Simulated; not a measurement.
# C2H8GaNSi: single points with varied inputs

How do the results and run time of C2H8GaNSi respond when the settings are drawn wide?

Method: the settings change from run to run; program: unnamed code, Gaussian basis.

### 1 The molecule

An earlier PBE0-D4 in a triple-zeta def2 set relaxation fixed the geometry.

SMILES `C=N[SiH](C)[GaH2]`, 13 atoms, charge 0, spin multiplicity 1.

Atoms are counted from 1 here; the program's logs count them from 0.

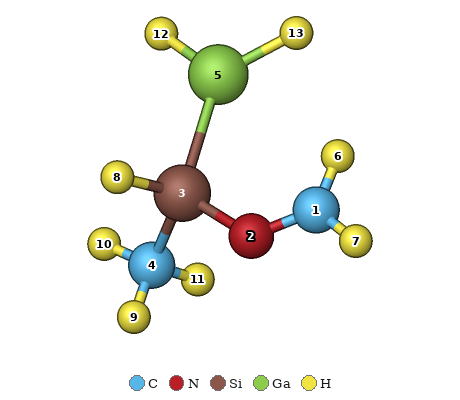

The geometry (carbon blue, nitrogen red, silicon brown, gallium green, hydrogen yellow); atoms are numbered from 1 in the order of the file.

### 2 HF/aug-pcseg-2

Options: multiplicity 3, finite nuclei, high accuracy.

The input, in.yaml:

```yaml
crystal:
  periodic: [false, false, false]
  atoms:
    - {symbol: C, position_ang: [-0.335572, 1.519253, 1.767587]}
    - {symbol: N, position_ang: [-1.001636, 0.650298, 1.151303]}
    - {symbol: Si, position_ang: [-0.564198, -0.063892, -0.391612]}
    - {symbol: C, position_ang: [-0.591864, -1.922939, -0.165760]}
    - {symbol: Ga, position_ang: [1.533256, 0.691519, -1.361676]}
    - {symbol: H, position_ang: [0.614023, 1.947100, 1.406488]}
    - {symbol: H, position_ang: [-0.688289, 1.904624, 2.731994]}
    - {symbol: H, position_ang: [-1.662982, 0.319636, -1.328073]}
    - {symbol: H, position_ang: [-1.559270, -2.233279, 0.235867]}
    - {symbol: H, position_ang: [-0.432764, -2.429538, -1.120710]}
    - {symbol: H, position_ang: [0.185583, -2.249856, 0.528304]}
    - {symbol: H, position_ang: [2.043531, 0.059171, -2.714537]}
    - {symbol: H, position_ang: [2.460180, 1.807892, -0.739175]}
basis:
  gaussian: {orbitals: aug-pcseg-2, nuclear_model: gaussian}
magnetization: {spin_polarized: true, initial_magnetization: 2}
hamiltonian: {xc: {name: HF}}
accuracy: high
output: {forces: true}
```

Launch:

```bash
$ dft run in.yaml --threads 4 --pin off --events-out ev --progress --plain --max-ram 10444MiB
```

Log:

```text
Functional definition: HF
  name "HF"
  cite "Fock, Z. Phys. 61, 126 (1930) doi:10.1007/BF01340294"
  parent pbe
  exchange = exact_x
  correlation = 0
6433 factors; integrals over basis functions are off by at most 4.7e-9 eV
mean field evaluation 1: about -63854.2726 eV, gradient 3.6e1 eV
mean field evaluation 2: about -63854.2764 eV, gradient 3.6e1 eV
mean field evaluation 4: about -63862.0024 eV, gradient 8.5e0 eV
mean field evaluation 8: about -63864.1010 eV, gradient 1.4e0 eV
mean field evaluation 16: about -63864.1761 eV, gradient 6.4e-6 eV
mean field evaluation 32: about -63863.0838 eV, gradient 8.9e-1 eV
mean field evaluation 64: about -63861.8095 eV, gradient 1.5e1 eV
mean field evaluation 96: about -63863.8704 eV, gradient 2.2e-1 eV
mean field evaluation 128: about -63860.4597 eV, gradient 4.8e0 eV
mean field evaluation 160: about -63861.4583 eV, gradient 2.5e0 eV
mean field evaluation 192: about -63860.1091 eV, gradient 3.5e0 eV
mean field evaluation 224: about -63860.7549 eV, gradient 3.5e0 eV
mean field evaluation 256: about -63860.2786 eV, gradient 2.2e0 eV
mean field evaluation 288: about -63864.1671 eV, gradient 4.8e-1 eV
mean field -63864.17613241 eV, -2346.9651841727 hartree, gradient 6.2e-8 eV, S^2 2.025542; 2 other end points of the search recorded, 0 dependent functions left out
the calculation of the forces begins
reference -63864.17613241 eV, -2346.9651841727 hartree; 37, 35 occupied and 394, 396 virtual orbitals, 6433 factors
Total energy: -63864.17613241 eV, -2346.9651841727 hartree
Atom 0 at    -0.335572     1.519253     1.767587 Å, force     2.962234     5.383883     5.028812 eV/Å
Atom 1 at    -1.001636     0.650298     1.151303 Å, force    -1.005537    -3.706298    -4.422746 eV/Å
Atom 2 at    -0.564198    -0.063892    -0.391612 Å, force    -1.695845    -0.613698     0.225638 eV/Å
Atom 3 at    -0.591864    -1.922939    -0.165760 Å, force     0.018730    -0.386127    -0.135804 eV/Å
Atom 4 at     1.533256     0.691519    -1.361676 Å, force     0.440548     0.340111     0.046005 eV/Å
Atom 5 at     0.614023     1.947100     1.406488 Å, force    -0.975435    -0.653426     0.062847 eV/Å
Atom 6 at    -0.688289     1.904624     2.731994 Å, force     0.239952    -0.271404    -0.713390 eV/Å
Atom 7 at    -1.662982     0.319636    -1.328073 Å, force     0.202882    -0.156929    -0.074603 eV/Å
Atom 8 at    -1.559270    -2.233279     0.235867 Å, force     0.280665     0.039007    -0.135034 eV/Å
Atom 9 at    -0.432764    -2.429538    -1.120710 Å, force    -0.073198     0.035743     0.261829 eV/Å
Atom 10 at     0.185583    -2.249856     0.528304 Å, force    -0.220642     0.082093    -0.174004 eV/Å
Atom 11 at     2.043531     0.059171    -2.714537 Å, force    -0.125756    -0.094672    -0.007162 eV/Å
Atom 12 at     2.460180     1.807892    -0.739175 Å, force    -0.048598     0.001719     0.037611 eV/Å
Dipole moment:     0.073529    -0.209915    -0.153771 e Å
```

Run time: 4.8 min. Hardware: 4 threads of Intel Xeon Platinum 8488C, shared host; peak memory 7.7 GiB.

Largest force 7.940 eV/Å, dipole 1.30 D, ⟨S²⟩ 2.026.

### 3 PBE/aug-cc-pVTZ

Set apart from the defaults: atoms shaken by 0.03 Å, a grid of angular degree 47.

The input, in.yaml:

```yaml
crystal:
  periodic: [false, false, false]
  atoms:
    - {symbol: C, position_ang: [-0.374818, 1.481118, 1.785943]}
    - {symbol: N, position_ang: [-0.970043, 0.654675, 1.168105]}
    - {symbol: Si, position_ang: [-0.667885, -0.101024, -0.388555]}
    - {symbol: C, position_ang: [-0.588344, -1.956709, -0.138013]}
    - {symbol: Ga, position_ang: [1.529562, 0.658681, -1.418227]}
    - {symbol: H, position_ang: [0.670066, 1.949949, 1.398751]}
    - {symbol: H, position_ang: [-0.689934, 1.900018, 2.723578]}
    - {symbol: H, position_ang: [-1.656595, 0.300731, -1.344999]}
    - {symbol: H, position_ang: [-1.543849, -2.232987, 0.224111]}
    - {symbol: H, position_ang: [-0.457830, -2.429612, -1.100285]}
    - {symbol: H, position_ang: [0.223037, -2.260188, 0.479480]}
    - {symbol: H, position_ang: [2.043270, 0.094918, -2.712472]}
    - {symbol: H, position_ang: [2.446275, 1.785176, -0.735296]}
basis:
  gaussian: {orbitals: aug-cc-pVTZ, final_grid: {core_spheres: 20, valence_spheres: 16, degree: 47}}
hamiltonian: {xc: {name: PBE}}
```

The command is unchanged.

Log:

```text
Functional definition: PBE
  name "PBE"
  cite "Perdew, Burke & Ernzerhof, Phys. Rev. Lett. 77, 3865 (1996) doi:10.1103/PhysRevLett.77.3865"
  parent pbe
  parameter kappa = 0.804
  parameter beta = 0.06672455060314922
  exchange = pbe_x(kappa = kappa, mu = beta*pi^2/3)
  correlation = pbe_c(beta = beta)
1882 factors; their error is unknown
mean field evaluation 1: about -63914.8809 eV, gradient 9.7e1 eV
mean field evaluation 2: about -63813.6717 eV, gradient 1.9e2 eV
mean field evaluation 4: about -63932.7491 eV, gradient 2.8e1 eV
mean field evaluation 8: about -63934.6865 eV, gradient 4.4e-1 eV
mean field evaluation 16: about -63934.6432 eV, gradient 1.3e-3 eV
mean field -63934.64322668 eV, -2349.5548021227 hartree, gradient 4.7e-5 eV, S^2 0.000000; 0 other end points of the search recorded, 0 dependent functions left out
reference -63934.64331140 eV, -2349.5548052361 hartree; 36, 36 occupied and 395, 395 virtual orbitals, 1882 factors
Total energy: -63934.64331140 eV, -2349.5548052361 hartree
```

Wall time 8.5 s (4 threads of Intel Xeon Platinum 8488C, shared host); peak memory 1 GiB.

### 4 wB97X/def2-TZVPP

The input, in.yaml:

```yaml
crystal:
  periodic: [false, false, false]
  atoms:
    - {symbol: C, position_ang: [-0.335572, 1.519253, 1.767587]}
    - {symbol: N, position_ang: [-1.001636, 0.650298, 1.151303]}
    - {symbol: Si, position_ang: [-0.564198, -0.063892, -0.391612]}
    - {symbol: C, position_ang: [-0.591864, -1.922939, -0.165760]}
    - {symbol: Ga, position_ang: [1.533256, 0.691519, -1.361676]}
    - {symbol: H, position_ang: [0.614023, 1.947100, 1.406488]}
    - {symbol: H, position_ang: [-0.688289, 1.904624, 2.731994]}
    - {symbol: H, position_ang: [-1.662982, 0.319636, -1.328073]}
    - {symbol: H, position_ang: [-1.559270, -2.233279, 0.235867]}
    - {symbol: H, position_ang: [-0.432764, -2.429538, -1.120710]}
    - {symbol: H, position_ang: [0.185583, -2.249856, 0.528304]}
    - {symbol: H, position_ang: [2.043531, 0.059171, -2.714537]}
    - {symbol: H, position_ang: [2.460180, 1.807892, -0.739175]}
basis:
  gaussian: {orbitals: def2-TZVPP}
hamiltonian: {xc: {name: wB97X}}
output: {forces: true}
```

Same command.

Log:

```text
Functional definition: wB97X
  name "wB97X"
  cite "Chai & Head-Gordon, J. Chem. Phys. 128, 084106 (2008) doi:10.1063/1.2834918"
  cite "Becke, J. Chem. Phys. 107, 8554 (1997) doi:10.1063/1.475007"
  parameter omega = 0.3/bohr
  parameter cx = 0.157706
  parameter cx1 = 0.726479
  parameter cx2 = 1.04760
  parameter cx3 = -5.70635
  parameter cx4 = 13.2794
  parameter css1 = -4.33879
  parameter css2 = 18.2308
  parameter css3 = -31.7430
  parameter css4 = 17.2901
  parameter cos1 = 2.37031
  parameter cos2 = -11.3995
  parameter cos3 = 6.58405
  parameter cos4 = -3.78132
  # The coefficients of nought are those of the uniform gas.
  exchange = spin_sum(e_x_unif_sr(omega)*poly(b97_u_x, 1 - cx, cx1, cx2, cx3, cx4)) + cx*exact_x_sr(omega)
      + exact_x_lr(omega)
  correlation = spin_sum(e_c_pw_same_spin*poly(b97_u_same, 1, css1, css2, css3, css4))
      + integral(e_c_pw_opposite_spin*poly(b97_u_opposite, 1, cos1, cos2, cos3, cos4))
1681 factors; their error is unknown
410 factors; integrals over basis functions are off by at most 9.7e-6 eV
mean field evaluation 1: about -63945.0608 eV, gradient 5.7e1 eV
mean field evaluation 2: about -63945.3122 eV, gradient 5.8e1 eV
mean field evaluation 4: about -63951.3968 eV, gradient 2.6e0 eV
mean field evaluation 8: about -63951.4175 eV, gradient 7.4e-2 eV
mean field evaluation 16: about -63951.5270 eV, gradient 3.1e-4 eV
mean field -63951.52697192 eV, -2350.1752683161 hartree, gradient 6.1e-5 eV, S^2 0.000000; 0 other end points of the search recorded, 0 dependent functions left out
the calculation of the forces begins
reference -63951.52692819 eV, -2350.1752667091 hartree; 36, 36 occupied and 259, 259 virtual orbitals, 1681 factors
Total energy: -63951.52692819 eV, -2350.1752667091 hartree
Atom 0 at    -0.335572     1.519253     1.767587 Å, force    -0.020509     0.036854     0.074181 eV/Å
Atom 1 at    -1.001636     0.650298     1.151303 Å, force     0.061067     0.050711     0.027542 eV/Å
Atom 2 at    -0.564198    -0.063892    -0.391612 Å, force    -0.071848    -0.041939    -0.087982 eV/Å
Atom 3 at    -0.591864    -1.922939    -0.165760 Å, force     0.001377     0.021746    -0.011694 eV/Å
Atom 4 at     1.533256     0.691519    -1.361676 Å, force     0.058834     0.021685    -0.020021 eV/Å
Atom 5 at     0.614023     1.947100     1.406488 Å, force    -0.045220    -0.034225    -0.002222 eV/Å
Atom 6 at    -0.688289     1.904624     2.731994 Å, force     0.030064    -0.022442    -0.068864 eV/Å
Atom 7 at    -1.662982     0.319636    -1.328073 Å, force     0.073465    -0.020159     0.042706 eV/Å
Atom 8 at    -1.559270    -2.233279     0.235867 Å, force     0.063560     0.008754    -0.026685 eV/Å
Atom 9 at    -0.432764    -2.429538    -1.120710 Å, force    -0.009072     0.005602     0.055178 eV/Å
Atom 10 at     0.185583    -2.249856     0.528304 Å, force    -0.042954     0.001999    -0.034268 eV/Å
Atom 11 at     2.043531     0.059171    -2.714537 Å, force    -0.035861     0.043270     0.093365 eV/Å
Atom 12 at     2.460180     1.807892    -0.739175 Å, force    -0.062902    -0.071856    -0.041236 eV/Å
Dipole moment:     0.147620     0.015088     0.107803 e Å
```

Run time: 10 s. Hardware: 4 threads of Intel Xeon Platinum 8488C, shared host; peak memory 1.3 GiB.

Largest force 0.121 eV/Å, dipole 0.88 D.

### 5 B2PLYP/ANO-RCC-VTZP

Options: density fitting with def2-universal-jkfit.

in.yaml: that of step 4 with these lines changed.

```diff
@@ -17,4 +17,4 @@
 basis:
-  gaussian: {orbitals: def2-TZVPP}
-hamiltonian: {xc: {name: wB97X}}
+  gaussian: {orbitals: ANO-RCC-VTZP, fitting: {mean_field: def2-universal-jkfit}}
+hamiltonian: {xc: {name: B2PLYP}}
 output: {forces: true}
```

Same command.

Log:

```text
Functional definition: B2PLYP
  name "B2PLYP"
  cite "Grimme, J. Chem. Phys. 124, 034108 (2006) doi:10.1063/1.2148954"
  cite "Becke, Phys. Rev. A 38, 3098 (1988) doi:10.1103/PhysRevA.38.3098"
  cite "Lee, Yang & Parr, Phys. Rev. B 37, 785 (1988) doi:10.1103/PhysRevB.37.785"
  parameter a = 0.53
  parameter c = 0.27
  exchange = (1 - a)*b88_x + a*exact_x
  correlation = (1 - c)*lyp_c + c*(mp2_os + mp2_ss)
765 factors; integrals over basis functions are off by at most 5.8e-1 eV
mean field evaluation 1: about -64455.6730 eV, gradient 5.7e1 eV
mean field evaluation 2: about -64455.6734 eV, gradient 5.7e1 eV
mean field evaluation 4: about -64462.2992 eV, gradient 1.1e1 eV
mean field evaluation 8: about -64462.5225 eV, gradient 8.0e-2 eV
mean field evaluation 16: about -64462.5225 eV, gradient 9.1e-5 eV
mean field -64462.52254259 eV, -2368.9540091730 hartree, gradient 2.0e-6 eV, S^2 0.000000; 0 other end points of the search recorded, 0 dependent functions left out
17 core orbitals not correlated: weight in the atoms' cores, before any rotation towards them, 1.000 or more for the frozen orbitals, at most 0.000 for the correlated occupied ones
reference -64462.52278039 eV, -2368.9540179119 hartree; 19, 19 occupied and 243, 243 virtual orbitals, 765 factors
second order -37.64174899 eV of doubles, -0.00000000 eV of singles
the calculation of the forces begins
Total energy: -64472.68605261 eV, -2369.3275112774 hartree
Relativity: scalar
Atom 0 at    -0.335572     1.519253     1.767587 Å, force     0.307456     0.454357     0.364317 eV/Å
Atom 1 at    -1.001636     0.650298     1.151303 Å, force    -0.282147    -0.261437    -0.093535 eV/Å
Atom 2 at    -0.564198    -0.063892    -0.391612 Å, force    -0.031463     0.052728    -0.302562 eV/Å
Atom 3 at    -0.591864    -1.922939    -0.165760 Å, force    -0.004957    -0.169175     0.020831 eV/Å
Atom 4 at     1.533256     0.691519    -1.361676 Å, force     0.223334     0.079977    -0.112302 eV/Å
Atom 5 at     0.614023     1.947100     1.406488 Å, force    -0.125331    -0.048808     0.057886 eV/Å
Atom 6 at    -0.688289     1.904624     2.731994 Å, force     0.064717    -0.046393    -0.138528 eV/Å
Atom 7 at    -1.662982     0.319636    -1.328073 Å, force     0.112394    -0.034006     0.084249 eV/Å
Atom 8 at    -1.559270    -2.233279     0.235867 Å, force     0.098999     0.018888    -0.040657 eV/Å
Atom 9 at    -0.432764    -2.429538    -1.120710 Å, force    -0.016152     0.033440     0.098692 eV/Å
Atom 10 at     0.185583    -2.249856     0.528304 Å, force    -0.076507     0.016827    -0.067570 eV/Å
Atom 11 at     2.043531     0.059171    -2.714537 Å, force    -0.092864     0.130252     0.266737 eV/Å
Atom 12 at     2.460180     1.807892    -0.739175 Å, force    -0.177479    -0.226650    -0.137558 eV/Å
Dipole moment:     0.133470     0.009793     0.109239 e Å
```

It took 17 s on 4 threads of Intel Xeon Platinum 8488C, shared host; peak memory 0.96 GiB.

Largest force 0.659 eV/Å, dipole 0.83 D.

### 6 HF/cc-pVDZ

in.yaml: that of step 5 with these lines changed.

```diff
@@ -17,4 +17,3 @@
 basis:
-  gaussian: {orbitals: ANO-RCC-VTZP, fitting: {mean_field: def2-universal-jkfit}}
-hamiltonian: {xc: {name: B2PLYP}}
-output: {forces: true}
+  gaussian: {orbitals: cc-pVDZ}
+hamiltonian: {xc: {name: HF}}
```

Same command.

Log:

```text
Functional definition: HF
  name "HF"
  cite "Fock, Z. Phys. 61, 126 (1930) doi:10.1007/BF01340294"
  parent pbe
  exchange = exact_x
  correlation = 0
1248 factors; integrals over basis functions are off by at most 8.9e-4 eV
mean field evaluation 1: about -63861.0795 eV, gradient 3.4e1 eV
mean field evaluation 2: about -63861.2080 eV, gradient 3.4e1 eV
mean field evaluation 4: about -63864.4368 eV, gradient 4.6e0 eV
mean field evaluation 8: about -63864.5149 eV, gradient 6.6e-4 eV
mean field -63864.51488935 eV, -2346.9776332606 hartree, gradient 1.2e-5 eV, S^2 0.000000; 0 other end points of the search recorded, 0 dependent functions left out
reference -63864.51488935 eV, -2346.9776332606 hartree; 36, 36 occupied and 91, 91 virtual orbitals, 1248 factors
Total energy: -63864.51488935 eV, -2346.9776332606 hartree
```

Run time: 0.9 s. Hardware: 4 threads of Intel Xeon Platinum 8488C, shared host; peak memory 0.3 GiB.

### 7 r2SCAN50/aug-cc-pVDZ

Set apart from the defaults: charge -1, multiplicity 2, atoms shaken by 0.15 Å.

The input, in.yaml:

```yaml
crystal:
  periodic: [false, false, false]
  atoms:
    - {symbol: C, position_ang: [-0.601898, 1.419570, 1.677112]}
    - {symbol: N, position_ang: [-1.078831, 0.483344, 1.142648]}
    - {symbol: Si, position_ang: [-0.613070, 0.257385, -0.356008]}
    - {symbol: C, position_ang: [-0.432970, -1.905552, -0.168561]}
    - {symbol: Ga, position_ang: [1.690747, 0.877607, -1.402222]}
    - {symbol: H, position_ang: [0.331157, 1.976782, 1.200953]}
    - {symbol: H, position_ang: [-0.606928, 2.013027, 2.798014]}
    - {symbol: H, position_ang: [-1.818350, 0.106740, -1.362708]}
    - {symbol: H, position_ang: [-1.444081, -2.143124, 0.219151]}
    - {symbol: H, position_ang: [-0.428530, -2.541663, -1.344892]}
    - {symbol: H, position_ang: [0.286943, -1.966695, 0.559846]}
    - {symbol: H, position_ang: [2.206524, 0.147412, -2.470439]}
    - {symbol: H, position_ang: [2.390552, 1.635793, -0.747458]}
basis:
  gaussian: {orbitals: aug-cc-pVDZ}
total_charge: -1
magnetization: {spin_polarized: true, initial_magnetization: 1}
hamiltonian: {xc: {name: r2SCAN50}}
output: {forces: true}
```

The command is unchanged.

Log:

```text
Functional definition: r2SCAN50
  name "r2SCAN50"
  cite "Bursch, Neugebauer, Ehlert & Grimme, J. Chem. Phys. 156, 134105 (2022) doi:10.1063/5.0086040"
  cite "Furness, Kaplan, Ning, Perdew & Sun, J. Phys. Chem. Lett. 11, 8208 (2020) doi:10.1021/acs.jpclett.0c02405"
  cite "Furness, Kaplan, Ning, Perdew & Sun, J. Phys. Chem. Lett. 11, 9248 (2020) doi:10.1021/acs.jpclett.0c03077"
  parent r2scan
  parameter a = 0.5
  parameter k0 = 0.174
  parameter k1 = 0.065
  parameter a1 = 4.9479
  exchange = (1 - a)*r2scan_x(k0 = k0, k1 = k1, a1 = a1) + a*exact_x
  correlation = r2scan_c
2063 factors; integrals over basis functions are off by at most 9.8e-4 eV
mean field evaluation 1: about -63934.5234 eV, gradient 2.8e1 eV
mean field evaluation 2: about -63934.4600 eV, gradient 2.9e1 eV
mean field evaluation 4: about -63938.5547 eV, gradient 1.8e0 eV
mean field evaluation 8: about -63938.5762 eV, gradient 1.7e-1 eV
mean field evaluation 16: about -63938.5769 eV, gradient 1.6e-3 eV
mean field -63938.57694410 eV, -2349.6993635718 hartree, gradient 4.2e-5 eV, S^2 0.757208; 0 other end points of the search recorded, 0 dependent functions left out
the calculation of the forces begins
reference -63938.57699625 eV, -2349.6993654881 hartree; 37, 36 occupied and 167, 168 virtual orbitals, 2063 factors
Total energy: -63938.57699625 eV, -2349.6993654881 hartree
Atom 0 at    -0.601898     1.419570     1.677112 Å, force     6.603547     8.357123     4.973726 eV/Å
Atom 1 at    -1.078831     0.483344     1.142648 Å, force    -5.769436    -2.808046     4.128690 eV/Å
Atom 2 at    -0.613070     0.257385    -0.356008 Å, force     3.005143    -5.359390    -8.987113 eV/Å
Atom 3 at    -0.432970    -1.905552    -0.168561 Å, force    -3.798185     1.089883    -5.458967 eV/Å
Atom 4 at     1.690747     0.877607    -1.402222 Å, force    -8.113097    -4.403912    -2.245136 eV/Å
Atom 5 at     0.331157     1.976782     1.200953 Å, force    -1.644864    -0.624483     0.326885 eV/Å
Atom 6 at    -0.606928     2.013027     2.798014 Å, force    -1.330814    -2.418003    -2.366437 eV/Å
Atom 7 at    -1.818350     0.106740    -1.362708 Å, force     0.410084     0.627016     0.985618 eV/Å
Atom 8 at    -1.444081    -2.143124     0.219151 Å, force     0.583175    -0.086533     0.077842 eV/Å
Atom 9 at    -0.428530    -2.541663    -1.344892 Å, force     0.789691     2.079234     4.146255 eV/Å
Atom 10 at     0.286943    -1.966695     0.559846 Å, force     2.262868    -1.152069     1.346108 eV/Å
Atom 11 at     2.206524     0.147412    -2.470439 Å, force     0.886682    -2.128316    -2.818475 eV/Å
Atom 12 at     2.390552     1.635793    -0.747458 Å, force     6.115207     6.827497     5.891002 eV/Å
Dipole moment:    -0.253716     0.207789     0.667686 e Å
```

Wall time 15 s (4 threads of Intel Xeon Platinum 8488C, shared host); peak memory 1.1 GiB.

Largest force 11.755 eV/Å, ⟨S²⟩ 0.757.

(Part 1 of 2 ends here.)
